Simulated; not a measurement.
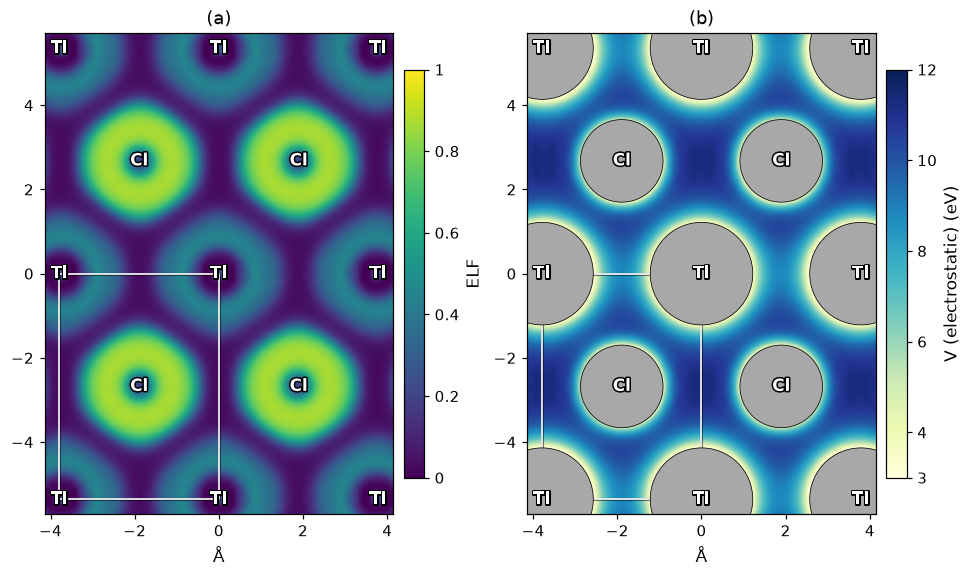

TlCl. (a) electron localisation function; (b) electrostatic potential energy of an electron on the (11̄0) plane of the conventional cell. Grey discs cover the atomic cores in the potential map.

Space group Pm-3m.

Level of theory: DFT PBE+D3(BJ), scalar-relativistic, plane waves, PAW.

In a PAW calculation such maps are meaningful between the atoms, not at the nuclei.

Read the bonding off the picture.

The plane passes through Tl and Cl nuclei. Tl–Cl (3.28 Å): the ELF is about 0.10 at the midpoint; no shared electron pair shows on this line. Outside the cores the potential energy rises away from the atoms and is highest about 1.9 Å from the nearest atoms; its zero is arbitrary.

Does the calculation make it a metal, or give it a gap?

It is gapped, with a Kohn–Sham gap of 2.0 eV on the k-point mesh, an upper bound to the gap of this method.

Time and hardware: the PBE+D3(BJ) single point behind this (2 atoms in its input) took 0.92 s of wall time on one thread of AMD EPYC 9R45 (Zen 5). The host was shared, so the time is rough. The program was a development build.
